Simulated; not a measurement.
# CH₇B₂N: single points with varied inputs

Aim: run CH₇B₂N under a spread of inputs, and see what each costs and gives.

Computed with an electronic-structure code, Gaussian basis. Level: the settings change from run to run.

### Step 1. The geometry

The structure was relaxed beforehand with PBE0-D4 in a triple-zeta def2 set.

SMILES `CBBN`, 11 atoms, charge 0, spin multiplicity 1.

Atoms are counted from 1 here; the program's logs count them from 0.

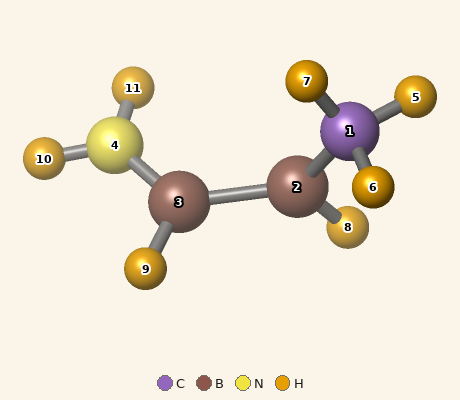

The structure; carbon purple, boron brown, nitrogen yellow, hydrogen amber; atoms are numbered from 1 in the order of the file.

### Step 2. CAM-B3LYP/x2c-TZVPPall

This run has density fitting with def2-universal-jkfit, D3(BJ) dispersion.

File in.yaml:

```yaml
crystal:
  periodic: [false, false, false]
  atoms:
    - {symbol: C, position_ang: [-0.552189, 1.610593, 0.505391]}
    - {symbol: B, position_ang: [-0.789075, 0.199048, -0.121734]}
    - {symbol: B, position_ang: [0.425685, -0.809563, -0.683448]}
    - {symbol: N, position_ang: [1.058394, -1.827640, 0.025745]}
    - {symbol: H, position_ang: [-1.298935, 1.888238, 1.254576]}
    - {symbol: H, position_ang: [-0.711620, 2.314868, -0.328113]}
    - {symbol: H, position_ang: [0.450300, 1.802822, 0.892366]}
    - {symbol: H, position_ang: [-1.941491, -0.109194, -0.308325]}
    - {symbol: H, position_ang: [0.804134, -0.651201, -1.820820]}
    - {symbol: H, position_ang: [1.780487, -2.404226, -0.371753]}
    - {symbol: H, position_ang: [0.839710, -2.070845, 0.976817]}
basis:
  gaussian: {orbitals: x2c-TZVPPall, fitting: {mean_field: def2-universal-jkfit}}
hamiltonian: {xc: {name: CAM-B3LYP}, dispersion: d3bj}
```

The run is started by

```
$ dft run in.yaml --threads 2 --pin off --events-out ev --progress --plain --max-ram 4352MiB
```

The program printed:

```text
Functional definition: CAM-B3LYP
  name "CAM-B3LYP"
  cite "Yanai, Tew & Handy, Chem. Phys. Lett. 393, 51 (2004) doi:10.1016/j.cplett.2004.06.011"
  cite "Iikura, Tsuneda, Yanai & Hirao, J. Chem. Phys. 115, 3540 (2001) doi:10.1063/1.1383587"
  cite "Becke, Phys. Rev. A 38, 3098 (1988) doi:10.1103/PhysRevA.38.3098"
  cite "Lee, Yang & Parr, Phys. Rev. B 37, 785 (1988) doi:10.1103/PhysRevB.37.785"
  cite "Vosko, Wilk & Nusair, Can. J. Phys. 58, 1200 (1980) doi:10.1139/p80-159"
  parameter alpha = 0.19
  parameter beta = 0.46
  parameter omega = 0.33/bohr
  parameter ac = 0.81
  # Exact exchange under (alpha + beta erf(omega r))/r, Becke's under what is left of 1/r.
  exchange = (1 - alpha - beta)*b88_x + beta*b88_x_sr(omega) + alpha*exact_x + beta*exact_x_lr(omega)
  correlation = (1 - ac)*vwn5_c + ac*lyp_c
428 factors; integrals over basis functions are off by at most 9.8e-1 eV
428 factors; integrals over basis functions are off by at most 2.8e-6 eV
mean field evaluation 1: about -3986.8556 eV, gradient 6.4e1 eV
mean field evaluation 2: about -3986.4869 eV, gradient 6.4e1 eV
mean field evaluation 4: about -3995.0162 eV, gradient 2.6e0 eV
mean field evaluation 8: about -3995.0315 eV, gradient 1.8e-2 eV
mean field -3995.03154020 eV, -146.8147011725 hartree, gradient 3.4e-5 eV, S^2 0.000000; 0 other end points of the search recorded, 0 dependent functions left out
reference -3995.03167892 eV, -146.8147062707 hartree; 15, 15 occupied and 207, 207 virtual orbitals, 428 factors
Total energy: -3995.15734467 eV, -146.8193244018 hartree
Relativity: scalar
```

It took 2.8 s on 2 threads of Arm Neoverse V2, shared host.

### Step 3. r2SCANh/aug-cc-pVTZ

This run has density fitting with def2-universal-jkfit, D4 dispersion.

Changes to in.yaml since step 2:

```diff
@@ -15,3 +15,3 @@
 basis:
-  gaussian: {orbitals: x2c-TZVPPall, fitting: {mean_field: def2-universal-jkfit}}
-hamiltonian: {xc: {name: CAM-B3LYP}, dispersion: d3bj}
+  gaussian: {orbitals: aug-cc-pVTZ, fitting: {mean_field: def2-universal-jkfit}}
+hamiltonian: {xc: {name: r2SCANh}, dispersion: d4}
```

The command is unchanged.

The program printed (excerpt; [...] marks lines left out):

```text
Functional definition: r2SCANh
  name "r2SCANh"
  cite "Bursch, Neugebauer, Ehlert & Grimme, J. Chem. Phys. 156, 134105 (2022) doi:10.1063/5.0086040"
  cite "Furness, Kaplan, Ning, Perdew & Sun, J. Phys. Chem. Lett. 11, 8208 (2020) doi:10.1021/acs.jpclett.0c02405"
  cite "Furness, Kaplan, Ning, Perdew & Sun, J. Phys. Chem. Lett. 11, 9248 (2020) doi:10.1021/acs.jpclett.0c03077"
  parent r2scan
[...]
428 factors; integrals over basis functions are off by at most 9.8e-1 eV
[...]
mean field -3992.91560894 eV, -146.7369421330 hartree, gradient 1.3e-5 eV, S^2 0.000000; 0 other end points of the search recorded, 0 dependent functions left out
reference -3992.91562933 eV, -146.7369428826 hartree; 15, 15 occupied and 330, 330 virtual orbitals, 428 factors
Total energy: -3992.95630048 eV, -146.7384375197 hartree
```

It took 9 s on 2 threads of Arm Neoverse V2, shared host; peak memory 0.51 GiB.

### Step 4. wPBEh/def2-TZVPP

Set apart from the defaults: atoms shaken by 0.03 Å, a grid of angular degree 23, finite nuclei, the search for lower states set to light.

File in.yaml:

```yaml
crystal:
  periodic: [false, false, false]
  atoms:
    - {symbol: C, position_ang: [-0.558971, 1.654448, 0.452467]}
    - {symbol: B, position_ang: [-0.834871, 0.169703, -0.122343]}
    - {symbol: B, position_ang: [0.429354, -0.797939, -0.699055]}
    - {symbol: N, position_ang: [1.098100, -1.796812, 0.058343]}
    - {symbol: H, position_ang: [-1.273434, 1.932127, 1.303318]}
    - {symbol: H, position_ang: [-0.721374, 2.311005, -0.364502]}
    - {symbol: H, position_ang: [0.397283, 1.844745, 0.962246]}
    - {symbol: H, position_ang: [-1.942998, -0.119052, -0.326592]}
    - {symbol: H, position_ang: [0.807371, -0.680128, -1.828902]}
    - {symbol: H, position_ang: [1.757110, -2.412267, -0.355054]}
    - {symbol: H, position_ang: [0.868518, -2.050586, 0.981085]}
basis:
  gaussian: {orbitals: def2-TZVPP, final_grid: {core_spheres: 8, valence_spheres: 7, degree: 23}, nuclear_model: gaussian}
hamiltonian: {xc: {name: wPBEh}}
scf: {lower_state_search: light}
output: {forces: true}
```

Launched as before.

The program printed (excerpt; [...] marks lines left out):

```text
Functional definition: wPBEh
  name "wPBEh"
  cite "Heyd, Scuseria & Ernzerhof, J. Chem. Phys. 118, 8207 (2003) doi:10.1063/1.1564060"
  cite "Krukau, Vydrov, Izmaylov & Scuseria, J. Chem. Phys. 125, 224106 (2006) doi:10.1063/1.2404663"
  cite "Heyd & Scuseria, J. Chem. Phys. 120, 7274 (2004) doi:10.1063/1.1668634"
  cite "Ernzerhof & Perdew, J. Chem. Phys. 109, 3313 (1998) doi:10.1063/1.476928"
  cite "Perdew, Burke & Ernzerhof, Phys. Rev. Lett. 77, 3865 (1996) doi:10.1103/PhysRevLett.77.3865"
  parent pbe
[...]
1086 factors; their error is unknown
117 factors; integrals over basis functions are off by at most 4.1e-7 eV
[...]
mean field -3990.65124492 eV, -146.6537282903 hartree, gradient 3.0e-5 eV, S^2 0.000000; 0 other end points of the search recorded, 0 dependent functions left out
[...]
Atom 1 at    -0.834871     0.169703    -0.122343 Å, force     1.639121     1.211123     0.066612 eV/Å
Atom 2 at     0.429354    -0.797939    -0.699055 Å, force     0.081245    -0.766671     1.030395 eV/Å
Atom 3 at     1.098100    -1.796812     0.058343 Å, force    -0.624582     1.128025    -1.310842 eV/Å
Atom 4 at    -1.273434     1.932127     1.303318 Å, force     0.333070    -0.283352    -1.403131 eV/Å
Atom 5 at    -0.721374     2.311005    -0.364502 Å, force    -0.120163     0.986612    -0.798730 eV/Å
Atom 6 at     0.397283     1.844745     0.962246 Å, force     0.149038    -0.162820    -0.808447 eV/Å
Atom 7 at    -1.942998    -0.119052    -0.326592 Å, force    -0.958272    -0.247259    -0.041153 eV/Å
Atom 8 at     0.807371    -0.680128    -1.828902 Å, force     0.021403     0.075669    -0.172411 eV/Å
Atom 9 at     1.757110    -2.412267    -0.355054 Å, force     0.523370    -0.308667    -0.248495 eV/Å
Atom 10 at     0.868518    -2.050586     0.981085 Å, force    -0.288705    -0.167530     0.951067 eV/Å
Dipole moment:     0.148122    -0.216086     0.204846 e Å
```

Wall time 3.8 s (2 threads of Arm Neoverse V2, shared host); peak memory 0.46 GiB.

Largest force 3.193 eV/Å, dipole 1.60 D.

### Step 5. B2GP-PLYP/cc-pVTZ

Options: a point charge of -1.00 e beside it.

File in.yaml:

```yaml
crystal:
  periodic: [false, false, false]
  atoms:
    - {symbol: C, position_ang: [-0.552189, 1.610593, 0.505391]}
    - {symbol: B, position_ang: [-0.789075, 0.199048, -0.121734]}
    - {symbol: B, position_ang: [0.425685, -0.809563, -0.683448]}
    - {symbol: N, position_ang: [1.058394, -1.827640, 0.025745]}
    - {symbol: H, position_ang: [-1.298935, 1.888238, 1.254576]}
    - {symbol: H, position_ang: [-0.711620, 2.314868, -0.328113]}
    - {symbol: H, position_ang: [0.450300, 1.802822, 0.892366]}
    - {symbol: H, position_ang: [-1.941491, -0.109194, -0.308325]}
    - {symbol: H, position_ang: [0.804134, -0.651201, -1.820820]}
    - {symbol: H, position_ang: [1.780487, -2.404226, -0.371753]}
    - {symbol: H, position_ang: [0.839710, -2.070845, 0.976817]}
basis:
  gaussian: {orbitals: cc-pVTZ, point_charges: [{charge: -1.00, position_ang: [5.150, -0.527, 0.119]}]}
hamiltonian: {xc: {name: B2GP-PLYP}}
output: {forces: true}
```

Same command.

The program printed (excerpt; [...] marks lines left out):

```text
Functional definition: B2GP-PLYP
  name "B2GP-PLYP"
  cite "Karton, Tarnopolsky, Lamère, Schatz & Martin, J. Phys. Chem. A 112, 12868 (2008) doi:10.1021/jp801805p"
  cite "Becke, Phys. Rev. A 38, 3098 (1988) doi:10.1103/PhysRevA.38.3098"
  cite "Lee, Yang & Parr, Phys. Rev. B 37, 785 (1988) doi:10.1103/PhysRevB.37.785"
[...]
1228 factors; integrals over basis functions are off by at most 1.0e-3 eV
[...]
mean field -3984.37515249 eV, -146.4230861474 hartree, gradient 7.2e-6 eV, S^2 0.000000; 0 other end points of the search recorded, 0 dependent functions left out
4 core orbitals not correlated: weight in the atoms' cores, before any rotation towards them, 1.000 or more for the frozen orbitals, at most 0.000 for the correlated occupied ones
reference -3984.37527989 eV, -146.4230908295 hartree; 11, 11 occupied and 203, 203 virtual orbitals, 1228 factors
[...]
Atom 1 at    -0.789075     0.199048    -0.121734 Å, force    -0.102231    -0.151068    -0.023532 eV/Å
Atom 2 at     0.425685    -0.809563    -0.683448 Å, force     0.299301    -0.092747    -0.130550 eV/Å
Atom 3 at     1.058394    -1.827640     0.025745 Å, force    -0.339316    -0.239870    -0.061436 eV/Å
Atom 4 at    -1.298935     1.888238     1.254576 Å, force     0.084552    -0.029808    -0.070893 eV/Å
Atom 5 at    -0.711620     2.314868    -0.328113 Å, force     0.034301    -0.081250     0.095893 eV/Å
Atom 6 at     0.450300     1.802822     0.892366 Å, force    -0.157897    -0.076148    -0.080162 eV/Å
Atom 7 at    -1.941491    -0.109194    -0.308325 Å, force     0.052900     0.065188     0.029339 eV/Å
Atom 8 at     0.804134    -0.651201    -1.820820 Å, force    -0.117892    -0.029760     0.150004 eV/Å
Atom 9 at     1.780487    -2.404226    -0.371753 Å, force     0.129639     0.275002     0.120172 eV/Å
Atom 10 at     0.839710    -2.070845     0.976817 Å, force     0.141742     0.109597    -0.131564 eV/Å
Dipole moment:     0.421514    -0.239764     0.238134 e Å
```

It took 15 s on 2 threads of Arm Neoverse V2, shared host; peak memory 0.66 GiB.

Largest force 0.420 eV/Å, dipole 2.59 D.

### Step 6. SVWN5/cc-pVDZ

Set apart from the defaults: density fitting with def2-universal-jkfit, finite nuclei.

Changes to in.yaml since step 5:

```diff
@@ -15,4 +15,3 @@
 basis:
-  gaussian: {orbitals: cc-pVTZ, point_charges: [{charge: -1.00, position_ang: [5.150, -0.527, 0.119]}]}
-hamiltonian: {xc: {name: B2GP-PLYP}}
-output: {forces: true}
+  gaussian: {orbitals: cc-pVDZ, fitting: {mean_field: def2-universal-jkfit}, nuclear_model: gaussian}
+hamiltonian: {xc: {name: SVWN5}}
```

The command is unchanged.

The program printed:

```text
Functional definition: SVWN5
  name "SVWN5"
  cite "Dirac, Proc. Camb. Phil. Soc. 26, 376 (1930) doi:10.1017/S0305004100016108"
  cite "Slater, Phys. Rev. 81, 385 (1951) doi:10.1103/PhysRev.81.385"
  cite "Vosko, Wilk & Nusair, Can. J. Phys. 58, 1200 (1980) doi:10.1139/p80-159"
  exchange = slater_x
  correlation = vwn5_c
428 factors; integrals over basis functions are off by at most 2.7e-1 eV
mean field evaluation 1: about -3941.9024 eV, gradient 7.4e1 eV
mean field evaluation 2: about -3919.4728 eV, gradient 1.2e2 eV
mean field evaluation 4: about -3954.7356 eV, gradient 8.1e0 eV
mean field evaluation 8: about -3954.9001 eV, gradient 1.3e-1 eV
mean field -3954.90017424 eV, -145.3399006756 hartree, gradient 6.6e-5 eV, S^2 0.000000; 0 other end points of the search recorded, 0 dependent functions left out
reference -3954.90020985 eV, -145.3399019842 hartree; 15, 15 occupied and 76, 76 virtual orbitals, 428 factors
Total energy: -3954.90020985 eV, -145.3399019842 hartree
```

Wall time 0.5 s (2 threads of Arm Neoverse V2, shared host).

(Continued in part 2 of 2.)
